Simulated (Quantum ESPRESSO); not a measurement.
# Bands by layer and vacuum level of bilayer T-PtS2, part 3 of 8

Aim: the bands that angle-resolved photoemission would see on bilayer T-PtS2, and the vacuum level. Spin–orbit coupling is left out of the bands unless a step names it.

Quantum ESPRESSO 7.5; DFT, PBE, plane waves, ultrasoft GBRV pseudopotentials, scalar-relativistic.

So far, gap on the k-mesh (eV): step 2 (the crystal that the slab is cut from: self-consistent run) 0.837.

## 4. Projected DOS and spectra

projwfc.x splits the states by atom and shell, which the spectra need, since each shell has its own cross section.

The input, projwfc.in:

```
&projwfc
  prefix = 'pes'
  outdir = './tmp'
  filpdos = 'pes'
  ngauss = 0
  degauss = 0.00735
  DeltaE = 0.05
  Emin = -18.81
  Emax = 23.19
/
```

Started as:

```
$ OMP_NUM_THREADS=1 mpirun -n 8 projwfc.x -nk 8 -in projwfc.in > projwfc.out
```

What it wrote:

```text
[banner, memory and clock lines left out]
Program PROJWFC v.7.5 starts

          URL

     ./tmp/pes.save/

     IMPORTANT: XC functional enforced from input :
     Exchange-correlation= PBE
                           (   1   4   3   4   0   0   0)
     Any further DFT definition will be discarded
     Please, verify this is what you really want

     G-vector sticks info

     negative rho (up, down):  1.673E-01 0.000E+00

     Gaussian broadening (read from input): ngauss,degauss=   0    0.007350

     Calling projwave ....

  Problem Sizes
  natomwfc =           20
  nbnd     =           26
  nkstot   =          131
  npwx     =         1602
  nkb      =           54

     Atomic states used for projection
     (read from pseudopotential files):

     state #   1: atom   1 (Pt ), wfc  1 (l=1 m= 1)
     state #   2: atom   1 (Pt ), wfc  1 (l=1 m= 2)
     state #   3: atom   1 (Pt ), wfc  1 (l=1 m= 3)
     state #   4: atom   1 (Pt ), wfc  2 (l=2 m= 1)
     state #   5: atom   1 (Pt ), wfc  2 (l=2 m= 2)
     state #   6: atom   1 (Pt ), wfc  2 (l=2 m= 3)
     state #   7: atom   1 (Pt ), wfc  2 (l=2 m= 4)
     state #   8: atom   1 (Pt ), wfc  2 (l=2 m= 5)
     state #   9: atom   1 (Pt ), wfc  3 (l=0 m= 1)
     state #  10: atom   1 (Pt ), wfc  4 (l=1 m= 1)
     state #  11: atom   1 (Pt ), wfc  4 (l=1 m= 2)
     state #  12: atom   1 (Pt ), wfc  4 (l=1 m= 3)
     state #  13: atom   2 (S  ), wfc  1 (l=0 m= 1)
     state #  14: atom   2 (S  ), wfc  2 (l=1 m= 1)
     state #  15: atom   2 (S  ), wfc  2 (l=1 m= 2)
     state #  16: atom   2 (S  ), wfc  2 (l=1 m= 3)
     state #  17: atom   3 (S  ), wfc  1 (l=0 m= 1)
     state #  18: atom   3 (S  ), wfc  2 (l=1 m= 1)
     state #  19: atom   3 (S  ), wfc  2 (l=1 m= 2)
     state #  20: atom   3 (S  ), wfc  2 (l=1 m= 3)

 k =   0.0000000000  0.0000000000  0.0000000000
==== e(   1) =   -43.12640 eV ====
     psi = 0.494*[#   2]+0.494*[#   3]+0.004*[#  11]+0.004*[#  12]
    |psi|^2 = 1.000
==== e(   2) =   -43.12640 eV ====
     psi = 0.494*[#   2]+0.494*[#   3]+0.004*[#  11]+0.004*[#  12]
    |psi|^2 = 1.000
==== e(   3) =   -42.95225 eV ====
     psi = 0.997*[#   1]+0.001*[#  13]+0.001*[#  17]
    |psi|^2 = 1.000
==== e(   4) =    -4.82941 eV ====
     psi = 0.383*[#   9]+0.289*[#  13]+0.289*[#  17]+0.013*[#   4]+0.012*[#  14]
          +0.012*[#  18]
    |psi|^2 = 0.998
==== e(   5) =    -1.56964 eV ====
     psi = 0.388*[#  13]+0.388*[#  17]+0.218*[#  10]+0.003*[#   1]
    |psi|^2 = 0.998
==== e(   6) =     3.70079 eV ====
     psi = 0.266*[#   7]+0.266*[#   8]+0.077*[#  15]+0.077*[#  16]+0.077*[#  19]
          +0.077*[#  20]+0.075*[#   5]+0.075*[#   6]
    |psi|^2 = 0.993
==== e(   7) =     3.70079 eV ====
     psi = 0.266*[#   7]+0.266*[#   8]+0.077*[#  15]+0.077*[#  16]+0.077*[#  19]
          +0.077*[#  20]+0.075*[#   5]+0.075*[#   6]
    |psi|^2 = 0.993
==== e(   8) =     3.83552 eV ====
     psi = 0.389*[#   4]+0.274*[#  14]+0.274*[#  18]+0.030*[#  13]+0.030*[#  17]

    |psi|^2 = 0.997
==== e(   9) =     6.76243 eV ====
     psi = 0.378*[#   5]+0.378*[#   6]+0.117*[#   7]+0.117*[#   8]
    |psi|^2 = 0.990
==== e(  10) =     6.76243 eV ====
     psi = 0.378*[#   5]+0.378*[#   6]+0.117*[#   7]+0.117*[#   8]
    |psi|^2 = 0.990
==== e(  11) =     8.95921 eV ====
     psi = 0.567*[#   4]+0.167*[#  14]+0.167*[#  18]+0.050*[#   9]+0.018*[#  13]
          +0.018*[#  17]
    |psi|^2 = 0.988
==== e(  12) =     9.60297 eV ====
     psi = 0.234*[#  15]+0.234*[#  16]+0.234*[#  19]+0.234*[#  20]+0.027*[#  11]
          +0.027*[#  12]
    |psi|^2 = 0.993
==== e(  13) =     9.60297 eV ====
     psi = 0.234*[#  15]+0.234*[#  16]+0.234*[#  19]+0.234*[#  20]+0.027*[#  11]
          +0.027*[#  12]
    |psi|^2 = 0.993
==== e(  14) =    10.62528 eV ====
     psi = 0.466*[#  14]+0.466*[#  18]+0.044*[#  10]+0.004*[#  13]+0.004*[#  17]

    |psi|^2 = 0.984
==== e(  15) =    13.20567 eV ====
     psi = 0.170*[#  15]+0.170*[#  16]+0.170*[#  19]+0.170*[#  20]+0.109*[#   7]
          +0.109*[#   8]+0.039*[#   5]+0.039*[#   6]
    |psi|^2 = 0.977
==== e(  16) =    13.20567 eV ====
     psi = 0.170*[#  15]+0.170*[#  16]+0.170*[#  19]+0.170*[#  20]+0.109*[#   7]
          +0.109*[#   8]+0.039*[#   5]+0.039*[#   6]
    |psi|^2 = 0.977
[...]
psi = 0.591*[#  10]+0.086*[#  13]+0.086*[#  17]+0.033*[#  14]+0.033*[#  18]

[...]
psi = 0.545*[#   9]+0.153*[#  13]+0.153*[#  17]+0.042*[#  14]+0.042*[#  18]
          +0.013*[#   4]
[...]
psi = 0.371*[#  11]+0.371*[#  12]+0.011*[#  15]+0.011*[#  16]+0.011*[#  19]
          +0.011*[#  20]+0.004*[#   2]+0.004*[#   3]
[...]
psi = 0.371*[#  11]+0.371*[#  12]+0.011*[#  15]+0.011*[#  16]+0.011*[#  19]
          +0.011*[#  20]+0.004*[#   2]+0.004*[#   3]
[...]
psi = 0.014*[#   4]+0.003*[#   9]+0.002*[#  13]+0.002*[#  14]+0.002*[#  17]
          +0.002*[#  18]
[...]
psi = 0.003*[#   7]+0.003*[#   8]
[...]
psi = 0.003*[#   7]+0.003*[#   8]
[...]
psi = 0.022*[#  11]+0.022*[#  12]+0.002*[#  15]+0.002*[#  16]+0.002*[#  19]
          +0.002*[#  20]
[...]
+0.002*[#  20]
[...]
+0.002*[#  16]+0.002*[#  19]+0.002*[#  20]
[...]
k =   0.0000000000  0.0000000000  0.0878979122
[...]
psi = 0.494*[#   2]+0.494*[#   3]+0.004*[#  11]+0.004*[#  12]
[...]
psi = 0.494*[#   2]+0.494*[#   3]+0.004*[#  11]+0.004*[#  12]
[...]
psi = 0.997*[#   1]+0.001*[#  13]+0.001*[#  17]
[...]
+0.014*[#   4]+0.013*[#  10]
[...]
+0.001*[#  14]+0.001*[#  18]
[...]
+0.077*[#  20]+0.075*[#   5]+0.075*[#   6]
[...]
+0.077*[#  20]+0.075*[#   5]+0.075*[#   6]
[...]
+0.006*[#  10]
[...]
psi = 0.377*[#   5]+0.377*[#   6]+0.117*[#   7]+0.117*[#   8]
[...]
psi = 0.377*[#   5]+0.377*[#   6]+0.117*[#   7]+0.117*[#   8]
[...]
+0.016*[#  17]+0.013*[#  10]
[...]
+0.026*[#  12]
[...]
+0.026*[#  12]
[...]
+0.021*[#  17]+0.010*[#   9]
[...]
+0.108*[#   8]+0.039*[#   5]+0.039*[#   6]
[...]
+0.108*[#   8]+0.039*[#   5]+0.039*[#   6]
[...]
+0.038*[#  18]
[...]
+0.048*[#  18]+0.016*[#   4]
[...]
+0.005*[#  20]+0.004*[#   5]+0.004*[#   6]+0.004*[#  10]
[...]
psi = 0.007*[#  10]+0.002*[#   7]+0.002*[#   8]
[...]
k =   0.0000000000  0.0962250449  0.2636937366
[...]
+0.028*[#  11]+0.028*[#  12]+0.017*[#   4]+0.011*[#  10]
[...]
+0.002*[#  15]+0.002*[#  16]+0.002*[#  19]+0.002*[#  20]
[...]
+0.001*[#  13]+0.001*[#  17]+0.001*[#  14]+0.001*[#  18]
[...]
k =   0.0000000000  0.0962250449 -0.3515916488
[...]
psi = 0.495*[#   2]+0.495*[#   3]+0.003*[#  11]+0.003*[#  12]
[...]
psi = 0.494*[#   2]+0.494*[#   3]+0.004*[#  11]+0.004*[#  12]
[...]
psi = 0.996*[#   1]+0.002*[#  10]
[...]
+0.002*[#  18]+0.002*[#  13]+0.002*[#  17]+0.001*[#   9]
[...]
+0.003*[#  19]+0.003*[#  20]+0.002*[#   2]+0.002*[#   3]
[...]
k =   0.0000000000  0.1924500897  0.0000000000
[...]
psi = 0.496*[#   2]+0.496*[#   3]+0.001*[#   9]
[...]
psi = 0.996*[#   1]+0.001*[#  13]+0.001*[#  17]
[...]
+0.009*[#   6]+0.004*[#  11]+0.004*[#  12]+0.001*[#  10]
[...]
psi = 0.004*[#   7]+0.004*[#   8]+0.001*[#  11]+0.001*[#  12]
[...]
k =   0.0000000000  0.1924500897  0.0878979122
[...]
psi = 0.496*[#   2]+0.496*[#   3]+0.001*[#   9]
[...]
psi = 0.996*[#   1]+0.001*[#  13]+0.001*[#  17]
[...]
+0.019*[#  20]+0.011*[#   5]+0.011*[#   6]+0.002*[#  10]
[...]
+0.007*[#   6]+0.003*[#  11]+0.003*[#  12]+0.003*[#  10]
[...]
psi = 0.010*[#  11]+0.010*[#  12]+0.004*[#   7]+0.004*[#   8]
[...]
+0.002*[#   7]+0.002*[#   8]+0.001*[#   5]+0.001*[#   6]
[...]
+0.002*[#  11]+0.002*[#  12]+0.001*[#  13]+0.001*[#  17]
[...]
k =   0.0000000000  0.1924500897  0.1757958244
[...]
psi = 0.496*[#   2]+0.496*[#   3]+0.001*[#   9]
[...]
psi = 0.996*[#   1]+0.001*[#  13]+0.001*[#  17]
[...]
+0.006*[#   5]+0.006*[#   6]+0.002*[#  11]+0.002*[#  12]
[...]
k =   0.0000000000  0.1924500897  0.2636937366
[...]
psi = 0.496*[#   2]+0.496*[#   3]
[...]
psi = 0.996*[#   1]
[...]
psi = 0.009*[#  11]+0.009*[#  12]+0.003*[#   7]+0.003*[#   8]
[...]
k =   0.0000000000  0.1924500897 -0.3515916488
[...]
psi = 0.496*[#   2]+0.496*[#   3]
[...]
psi = 0.996*[#   1]
[...]
k =   0.0000000000  0.2886751346  0.0000000000
[...]
psi = 0.496*[#   2]+0.496*[#   3]+0.001*[#  14]+0.001*[#  18]
[...]
psi = 0.994*[#   1]
[...]
psi = 0.004*[#   9]+0.003*[#   7]+0.003*[#   8]
[...]
psi = 0.007*[#   9]+0.001*[#  14]+0.001*[#  18]
[...]
k =   0.0000000000  0.2886751346  0.0878979122
[...]
psi = 0.496*[#   2]+0.496*[#   3]+0.001*[#  14]+0.001*[#  18]
[...]
psi = 0.994*[#   1]
[...]
k =   0.0000000000  0.2886751346  0.1757958244
[...]
psi = 0.496*[#   2]+0.496*[#   3]+0.002*[#  14]+0.002*[#  18]
[...]
psi = 0.995*[#   1]
[...]
|psi|^2
[... cut ...]
  20) =    19.69615 eV ====
[...]
+0.019*[#  14]+0.019*[#  18]+0.001*[#   5]+0.001*[#   6]
[...]
k =  -0.0833333333  0.4330127018 -0.2636937366
[...]
+0.004*[#  20]+0.002*[#   2]+0.002*[#   3]
[...]
+0.039*[#   5]+0.039*[#   6]+0.033*[#   7]+0.033*[#   8]
[...]
+0.006*[#  11]+0.006*[#  12]+0.001*[#   1]
[...]
+0.018*[#  14]+0.018*[#  18]+0.007*[#   7]+0.007*[#   8]
[...]
+0.002*[#   5]+0.002*[#   6]+0.001*[#  14]+0.001*[#  18]
[...]
+0.019*[#  18]+0.003*[#   9]+0.002*[#   5]+0.002*[#   6]
[...]
+0.001*[#  15]+0.001*[#  16]+0.001*[#  19]+0.001*[#  20]
[...]
k =  -0.0833333333  0.5292377467 -0.0878979122
[...]
+0.001*[#  17]+0.001*[#  11]+0.001*[#  12]
[...]
+0.002*[#  16]+0.002*[#  19]+0.002*[#  20]
[...]
+0.002*[#   2]+0.002*[#   3]+0.001*[#   1]
[...]
+0.009*[#   5]+0.009*[#   6]+0.005*[#  13]+0.005*[#  17]
[...]
+0.011*[#   4]
[...]
+0.003*[#  12]
[...]
+0.001*[#   6]
[...]
+0.002*[#   8]
[...]
+0.001*[#   3]
[...]
+0.002*[#   5]+0.002*[#   6]+0.002*[#  13]+0.002*[#  17]
[...]
+0.003*[#  13]+0.003*[#  17]
[...]
+0.008*[#  14]+0.008*[#  18]+0.002*[#   1]
[...]
+0.002*[#  17]+0.002*[#  18]
[...]
+0.001*[#  14]+0.001*[#  18]
[...]
k =  -0.0833333333  0.5292377467 -0.1757958244
[...]
+0.001*[#  17]
[...]
+0.002*[#  16]+0.002*[#  19]+0.002*[#  20]
[...]
+0.002*[#  10]
[...]
psi = 0.349*[#  13]+0.349*[#  17]+0.052*[#   7]+0.052*[#   8]+0.050*[#   9]
[...]
+0.002*[#   4]
    |psi|^2 = 0.999
==== e(   5) =    -2.52396 eV ====
     psi = 0.324*[#  13]+0.324*[#  17]+0.142*[#  11]+0.142*[#  12]+0.018*[#  10]
[...]
+0.001*[#  19]+0.001*[#  20]
    |psi|^2 = 0.999
==== e(   6) =     3.23583 eV ====
     psi = 0.128*[#   9]+0.116*[#  15]+0.116*[#  16]+0.116*[#  19]+0.116*[#  20]
[...]
+0.002*[#  12]+0.002*[#  10]
    |psi|^2 = 0.992
==== e(   7) =     4.47677 eV ====
     psi = 0.264*[#   5]+0.264*[#   6]+0.082*[#  15]+0.082*[#  16]+0.082*[#  19]
[...]
+0.003*[#  14]+0.003*[#  18]+0.002*[#  10]
    |psi|^2 = 0.994
==== e(   8) =     5.66646 eV ====
     psi = 0.237*[#   4]+0.110*[#   7]+0.110*[#   8]+0.101*[#  14]+0.101*[#  18]
[...]
+0.032*[#  10]+0.015*[#  13]+0.015*[#  17]+0.008*[#  11]+0.008*[#  12]
          +0.003*[#   5]+0.003*[#   6]
    |psi|^2 = 0.993
==== e(   9) =     5.75868 eV ====
     psi = 0.109*[#   7]+0.109*[#   8]+0.109*[#  14]+0.109*[#  18]+0.086*[#  15]
          +0.086*[#  16]+0.086*[#  19]+0.086*[#  20]+0.060*[#   9]+0.060*[#  10]
          +0.027*[#  13]+0.027*[#  17]+0.014*[#  11]+0.014*[#  12]+0.002*[#   4]
          +0.002*[#   5]+0.002*[#   6]+0.001*[#   2]+0.001*[#   3]+0.001*[#   1]

    |psi|^2 = 0.991
==== e(  10) =     6.82961 eV ====
     psi = 0.129*[#  15]+0.129*[#  16]+0.129*[#  19]+0.129*[#  20]+0.079*[#   5]
          +0.079*[#   6]+0.053*[#   7]+0.053*[#   8]+0.040*[#  11]+0.040*[#  12]
          +0.024*[#   4]+0.022*[#  13]+0.022*[#  17]+0.020*[#  14]+0.020*[#  18]
          +0.011*[#  10]+0.011*[#   9]
    |psi|^2 = 0.993
==== e(  11) =     7.45887 eV ====
     psi = 0.596*[#   4]+0.139*[#   7]+0.139*[#   8]+0.018*[#   9]+0.013*[#  14]
          +0.013*[#  18]+0.011*[#  15]+0.011*[#  16]+0.011*[#  19]+0.011*[#  20]
          +0.010*[#   5]+0.010*[#   6]+0.004*[#  10]+0.003*[#  13]+0.003*[#  17]
          +0.002*[#  11]+0.002*[#  12]
    |psi|^2 = 0.995
==== e(  12) =     7.55143 eV ====
     psi
```

Wall time 2.1 s (8 MPI ranks of Arm Neoverse N1, shared host).

This step gave:

```
zero of energy                                 : valence-band maximum
gap from the DOS mesh                          : 0.811 eV
share of occupied states in no projected shell : 0.0059 of the occupied states in the window
```

The DOS has structure finer than the step of the table below, so its rows give means over 2 eV, whole bins alone (the curve runs from -17.3 to 12.4 eV). Peaks (eV: height): total -13.3: 5.16, -6.4: 4.54, -4.6: 5.4, -3.3: 5.38; Pt 5d -6.4: 2.62, -4.6: 2.98, -3.3: 4.00, 1.9: 1.16; S 3p -7.1: 1.77, -4.6: 1.88, -1.4: 2.64, 1.9: 2.51; S 3s -13.3: 3.58; Pt 6p -13.3: 0.916, 7.0: 0.713, 7.7: 0.665, 9.5: 0.596.

The DOS by E, zero at the valence-band maximum; means over each step; values in states/eV/cell:

| E (eV) | total | Pt 5d | S 3p | S 3s | Pt 6p | Pt 6s |
| --- | --- | --- | --- | --- | --- | --- |
| -16 | 0.137 | 0.00189 | 0.00671 | 0.0730 | 0.0191 | 0.0360 |
| -14 | 1.63 | 0.160 | 0.0323 | 1.06 | 0.309 | 0.0692 |
| -12 | 0.230 | 0.0221 | 0.00127 | 0.168 | 0.0384 | 3.2e-4 |
| -10 | 0 | 0 | 0 | 0 | 0 | 0 |
| -8 | 0.634 | 0.240 | 0.305 | 0.0135 | 0.0166 | 0.0538 |
| -6 | 2.62 | 1.23 | 1.10 | 0.0770 | 0.100 | 0.0840 |
| -4 | 2.76 | 1.73 | 0.783 | 0.0744 | 0.0864 | 0.0646 |
| -2 | 2.55 | 0.833 | 1.48 | 0.0708 | 0.114 | 0.0310 |
| 0 | 0.513 | 0.106 | 0.360 | 0.0214 | 0.0178 | 0.00251 |
| 2 | 1.93 | 0.576 | 1.14 | 0.0940 | 0.0517 | 0.00831 |
| 4 | 0.0242 | 4.6e-4 | 0.00349 | 0.00245 | 0.00646 | 0.00628 |
| 6 | 1.42 | 0.0216 | 0.245 | 0.0936 | 0.318 | 0.406 |
| 8 | 1.95 | 0.0152 | 0.144 | 0.0988 | 0.544 | 0.0771 |
| 10 | 2.38 | 0.0162 | 0.148 | 0.0531 | 0.463 | 0.0478 |

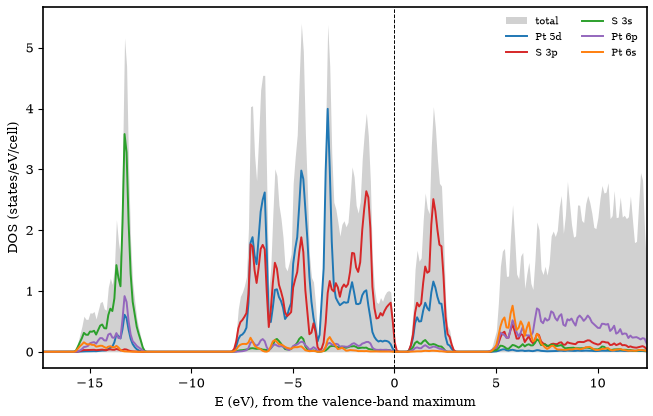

DOS, plotted against E.

Maxima picked by a test of local sharpness, so broad peaks and shoulders can be missing; peaks within 0.45 eV of a curve's cut are left out. Valence peaks, by row:

| photon energy (eV) | binding energy (eV) | height (% of the maximum within 13 eV) | main shell | its share (%) |
| --- | --- | --- | --- | --- |
| 21.2 | 6.556 | 90.93 | Pt 5d | 75.31 |
| 21.2 | 4.556 | 100 | Pt 5d | 79.21 |
| 21.2 | 3.256 | 92.34 | Pt 5d | 86.45 |
| 21.2 | 1.506 | 61.1 | S 3p | 50.04 |
| 40.8 | 13.26 | 24.78 | Pt 5d | 65.13 |
| 40.8 | 6.556 | 86.64 | Pt 5d | 96.88 |
| 40.8 | 4.556 | 100 | Pt 5d | 97.08 |
| 40.8 | 3.256 | 99.49 | Pt 5d | 98.35 |
| 40.8 | 2.106 | 43.6 | Pt 5d | 93.68 |
| 1254 | 13.26 | 62.14 | S 3s | 74.61 |
| 1254 | 6.556 | 86.26 | Pt 5d | 89.02 |
| 1254 | 4.556 | 100 | Pt 5d | 88.81 |
| 1254 | 3.256 | 95.97 | Pt 5d | 93.27 |
| 1254 | 2.056 | 47.31 | Pt 5d | 78.8 |
| 1254 | 1.556 | 46.68 | Pt 5d | 73.42 |
| 1487 | 13.26 | 59.49 | S 3s | 72.98 |
| 1487 | 6.556 | 86.06 | Pt 5d | 90.91 |
| 1487 | 4.556 | 100 | Pt 5d | 90.49 |
| 1487 | 3.256 | 96.73 | Pt 5d | 94.29 |
| 1487 | 2.056 | 46.31 | Pt 5d | 82.02 |
| 1487 | 1.556 | 45.09 | Pt 5d | 77.45 |
| 5950 | 13.26 | 59.31 | S 3s | 69.88 |
| 5950 | 6.556 | 85.22 | Pt 5d | 95.7 |
| 5950 | 4.556 | 100 | Pt 5d | 94.32 |
| 5950 | 3.256 | 99.19 | Pt 5d | 95.85 |
| 5950 | 2.106 | 43.53 | Pt 5d | 91.16 |

Recipe: projected DOS times atomic cross section and asymmetry factor (unpolarised light, 90° from the beam), occupied states only, a Lorentzian width of 0.1 eV growing by 0 eV per eV of binding energy, and a resolution of 0.45 eV. Curves are cut 10 eV under the photon energy, above any shell that the free atom's threshold puts out of reach, or at the lower edge of the window: 11.2 eV at 21.2 eV, 17.3 eV at 40.8 eV, 17.3 eV at 1253.6 eV, 17.3 eV at 1486.7 eV and 17.3 eV at 5950 eV. Matrix elements of the solid and inelastic losses aren't modelled, nor non-dipole terms, which matter above 3 keV.

How the area divides among the shells (%):

| shell | 21.2 eV | 40.8 eV | 1253.6 eV | 1486.7 eV | 5950 eV |
| --- | --- | --- | --- | --- | --- |
| Pt 5d | 69.8 | 93.3 | 74.3 | 76.8 | 81.3 |
| Pt 6s | 0.1 | 0.0 | 0.8 | 0.8 | 2.1 |
| S 3s | 0.0 | 3.0 | 14.6 | 13.9 | 13.5 |
| S 3p | 29.7 | 3.4 | 9.9 | 8.0 | 2.0 |

Cross sections used, in Mb an electron:

| shell | 21.2 eV | 40.8 eV | 1253.6 eV | 1486.7 eV | 5950 eV |
| --- | --- | --- | --- | --- | --- |
| Pt 5d | 3.6 | 3.1 | 0.0030 | 0.0022 | 8.3e-5 |
| Pt 6s | 0.067 | 0.012 | 3.5e-4 | 2.6e-4 | 2.4e-5 |
| S 3s | - | 0.21 | 0.0014 | 9.8e-4 | 3.4e-5 |
| S 3p | 1.1 | 0.14 | 4.3e-4 | 2.5e-4 | 2.5e-6 |

(Continued in part 4 of 8.)

[Logs are printed without paths, hosts, clocks, repeated set-up lines and the standing remarks that a program may print on its own settings, such as how far it seeks lower states.]

[Hosts, paths, dates, database ids (printed as entryN), source tags and the programs' standing remarks are cut or masked in the printed files.]

[Maps of the electrostatic potential energy from the unnamed code leave out the sawtooth potential of an applied field or a dipole correction, so their vacuum need not be flat; work functions include it.]
